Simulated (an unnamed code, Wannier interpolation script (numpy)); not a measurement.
# Lu: Hall response under strain, part 2 of 2

Aim: follow the Hall conductivities of Lu as the cell is strained.

unnamed code; LDA, plane waves, spinors with spin–orbit coupling; Wannier interpolation.

So far, spin Hall conductivity: step 4 (Berry-phase sums) 568; step 7 (sums over the zone) 1329.

### 9. The Wannier set

Level of this step: LDA plane-wave DFT on spinors with spin-orbit coupling, PAW potentials; Wannier functions (unnamed code).

The Wannier step is made anew for this run.

Trial orbitals: Lu 6s, Lu 6p, Lu 5d and Lu 4f (64 spinor functions). The windows are counted from the Fermi energy of the run before: outer to 26.1 eV above it, frozen to 3.0 eV.

Input file input.yaml:

```yaml
crystal:
  lattice:
    - [3.43507217, 0.0, 0.0]
    - [-1.71753608, 2.97485976, 0.0]
    - [0.0, 0.0, 5.772936]
  atoms:
    - { symbol: Lu, position: [0.3333333333, 0.6666666667, 0.25] }
    - { symbol: Lu, position: [0.6666666667, 0.3333333333, 0.75] }
kpoints:
  mp_grid: { grid: [7, 7, 4] }
scf:
  occupations: { method: fermi_dirac, width: 0.05 }
  n_extra_bands: 32
  max_iter: 120
hamiltonian:
  xc: lda
magnetization:
  noncollinear: true
  spin_orbit: true
checkpoint:
  read: ck
output:
  wannier:
    kmesh: [5, 5, 3]
    projections:
      - { species: Lu, l: s, shell: 6 }
      - { species: Lu, l: p, shell: 6 }
      - { species: Lu, l: d, shell: 5 }
      - { species: Lu, l: f, shell: 4 }
    seedname: w
    disentanglement:
      window: [7.08, 39.28]
      frozen_window: [7.08, 16.22]
      conv_tol: 1.0e-07
      mix: 1.0
    minimise: true
    conv_tol: 1.0e-05
    max_iter: 1500
    write_tb: true
```

Launch:

```
> dft run input.yaml --threads 4 --pin off --max-ram 9216MiB --backend cpu --events-out ev --progress --plain --runs-dir out
```

Numbers of over 12 decimals in the logs are rounded to 6 here.

Log:

```text
[...]
Crystal: 2 atoms, lattice volume = 58.993 Å³
Basis set: ecut = 420 eV, 1135 PW (Γ)
Bands: 82, of which v1, the nominal top of the filled ones, is band 50 counted from 1 (49 counted from 0)
Symmetry: 24 space group operations + 24 with time reversal
[...]
k-points: 24 of 196
Projection manifold: j_resolved (fully-relativistic pseudo-atomic orbitals)
[...]
WARN: <dir> 3726 periodic images of 3626 elements of H(R) lie 4.88e-4 to 1.95e-3 Å beyond their element's nearest image, near the 9.77e-4 Å window within which an element is shared among its images; whether they share it moves the interpolated H(k) by 7.9e-2 eV (Frobenius norm, root mean square over the Brillouin zone); at the model's own mesh points H(k) does not change
[key lines of the parts left out:]
SCF converged after 2 iterations
Magnetization: |M| = 0.0000 μB,  M = (+0.0000, +0.0000, +0.0000) μB
Free energy (F): -29018.599347 eV
Fermi energy:    13.218767 eV
```

Run time: 22 s. Hardware: 4 threads of Intel Xeon 6975P-C (Granite Rapids), shared host; peak memory 1.1 GiB.

Numbers from this step:

* gauge-invariant spread: 51.11 Å²
* total spread: 65.22 Å²
* line searches of the spread: 90
* subspace iterations: 100
* mean miss of frozen states between mesh points: 8.81e-4 eV

### 10. Sums over the zone

The script again builds its own model from the overlaps and sums it.

Input file berry.in:

```
seed = w
model = projections
fermi_energy = 13.21877
temperature = 300
threads = 4
electrons = 34
meshes = 15 15 9  35 35 21  50 50 30
reduce_mesh = true
outer_window = 7.08 39.10
frozen_window = 7.08 16.22
subspace_iterations = 15
spread_steps = 150
start = atomic
broadening = 0.2
bands_file = bands.tsv
path = 0 0 0  0.5 5e-10 0  0.33333333 0.33333333 0  0 0 0  0 0 0.5  0.5 5e-10 0.5
check_window = 1.5
```

Launch:

```
> python berry.py berry.in
```

Log:

```text
Wannier interpolation of Berry-phase quantities

 bands 108, functions 64, k-points 75 (5 5 3), neighbours 8
 states in the outer window: 86 to 90; frozen: 42 to 44
 subspace: Omega_I = 51.2356 A^2 after 15 iterations; least singular value of the projections 6.66e-02; spread descent 150 steps; share on the trial orbitals 0.9969
 total spread 66.4546 A^2
   n      centre (A)                     spread (A^2)
   1    0.1159    1.2752    1.8364     1.5916
   2   -0.1258    1.3108    1.8306     1.5708
   3    1.5960    1.6971    3.9370     1.6019
   4    1.8580    1.6746    3.9575     1.5909
   5    0.2468    2.4437    0.7163     1.6760
   6   -0.3656    2.3850    0.8019     1.6297
[...]
sums are averaged over 48 operations of the point group (24 with time reversal)
 Fermi level of the model for 34 electrons at 300 K: 13.2097 eV (-9 meV from the typed one)

 bands on the path within 1.5 eV of the Fermi level: miss against the run's own, r.m.s. 17.8 meV, largest 108 meV (964 levels)
 model ready after 74 s

 anomalous Hall conductivity at the Fermi level (S/cm)
   mesh            T = 0: yz          zx          xy    |  T: yz          zx          xy       seconds   points summed
   15   15    9          0.0         0.0         0.0  |         0.0         0.0         0.0       6.6      2025
   35   35   21          0.0         0.0         0.0  |         0.0         0.0         0.0       7.7      2400
   50   50   30          0.0         0.0         0.0  |         0.0         0.0         0.0      16.9      6300
 mesh 15 15 9: spin Hall z:xy x:yz y:zx     901.1     220.6      54.5; orbital    2742.0    1832.0    1538.4; Nernst   0.000   0.000   0.000
 mesh 35 35 21: spin Hall z:xy x:yz y:zx     893.2     228.2      57.4; orbital    2748.5    1847.9    1532.4; Nernst   0.000   0.000   0.000
 mesh 50 50 30: spin Hall z:xy x:yz y:zx     889.2     227.4      58.6; orbital    2747.9    1850.0    1537.9; Nernst   0.000   0.000   0.000
 largest part removed by the averaging on the shifted mesh 15 15 9 (noise of model and mesh): ahc 21, shc 17, ohc 154

 at the Fermi level, T = 300 K: states below 34.000, density of states 4.034 /eV a cell
[...]
plasma energies xx yy zz (eV):    3.210    3.210    4.654
[...]
spin Hall conductivity ((hbar/e) S/cm); rows current, columns field
   x         0.0        0.0        0.0
             0.0        0.0      227.4
             0.0      -58.6        0.0
   y         0.0        0.0     -227.4
             0.0        0.0        0.0
            58.6        0.0        0.0
   z         0.0      889.2        0.0
          -889.2        0.0        0.0
             0.0        0.0        0.0
 orbital (atom-centred) Hall conductivity ((hbar/e) S/cm); rows current, columns field
   x         0.0        0.0        0.0
             0.0        0.0     1850.0
             0.0    -1537.9        0.0
   y         0.0        0.0    -1850.0
             0.0        0.0        0.0
          1537.9        0.0        0.0
   z         0.0     2747.9        0.0
         -2747.9        0.0        0.0
             0.0        0.0        0.0
[...]
done after 105 s
```

The job ended after 1.8 min (4 threads; peak memory 0.88 GiB).

The model follows the run's bands within 1.5 eV of the Fermi energy to 18 meV r.m.s. and 108 meV at worst, inside the 50 and 400 meV that were set as limits.

On the meshes from coarse to fine the spin Hall component z:xy at 300 K reads 901, 893 and 889 (hbar/e) S/cm. The last step changes it by under 1 %, so at the Fermi energy the sum has settled for this model.

### 11. Side by side

```tsv
run	spin Hall conductivity ((hbar/e) S/cm)	miss along the path near the Fermi energy, r.m.s. (eV)	core-minutes
unstrained	568	0.0164	8.1
axial strain +0.080	1329	0.0218	9.2
axial strain +0.040	889	0.0178	9.2
```

The runs together, line z:xy. Spin Hall conductivity, z:xy against shift of the Fermi energy, zero at the neutral filling; values in (hbar/e) S/cm:

```tsv
shift of the Fermi energy (eV)	unstrained	axial strain +0.080	axial strain +0.040
-1.4	276	204	245
-1.2	391	269	331
-1.0	578	406	492
-0.8	726	712	771
-0.6	892	920	875
-0.4	1141	1583	1170
-0.2	990	1618	1423
0.0	568	1329	889
0.2	116	443	237
0.4	50.8	-87.7	-1.7
0.6	-40.6	-155	-83.9
0.8	-98.4	-171	-125
1.0	-213	-294	-266
1.2	-330	-408	-348
1.4	-392	-292	-387
```

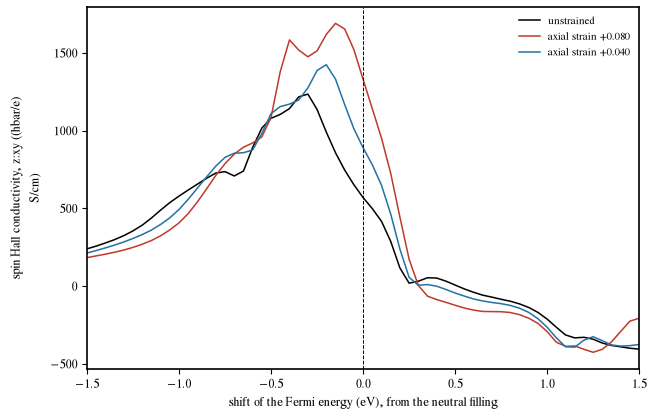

Spin Hall conductivity, z:xy, plotted against shift of the Fermi energy.

The three components z:xy, x:yz and y:zx, in (ħ/e) S/cm:

```tsv
run	z:xy	x:yz	y:zx
unstrained	568	210	88
axial strain +0.080	1329	237	71
axial strain +0.040	889	227	59
```

### 12. Results

- spin Hall conductivity z:xy, unstrained: 568 (hbar/e) S/cm
- spin Hall conductivity z:xy, axial strain +0.080: 1329 (hbar/e) S/cm
- spin Hall conductivity z:xy, axial strain +0.040: 889 (hbar/e) S/cm

What this shows: The component that moves most, z:xy, spans 568 to 1329 (ħ/e) S/cm over the 3 runs whose values stand. Atoms moved with the cell and were not relaxed. The key l_leaves_out is set in some of the runs alone, so the orbital Hall values in their logs rest on different operators. Some of the Wannier steps also ran the program's own minimisation, which adds to their cost and isn't used in the sums. Axial strain changes the main axis by the stated share at fixed volume. Only the intrinsic part is computed; wherever there are carriers, scattering adds side-jump and skew parts of either sign.

[Logs and program files are shortened in this print: banners, set-up blocks, solver, clock and traceback lines can be left out without a mark of their own.]

[Logs are printed without paths, hosts, clocks, repeated set-up lines and the standing remarks that a program may print on its own settings, such as how far it seeks lower states.]

[Hosts, paths, dates, database ids (printed as entryN), source tags and the programs' standing remarks are cut or masked in the printed files.]

[Where a cell is said to come from a database of computed structures, the database is the Materials Project.]

[Lattice constants of own cells that a recipe calls measured were typed without a cited source.]
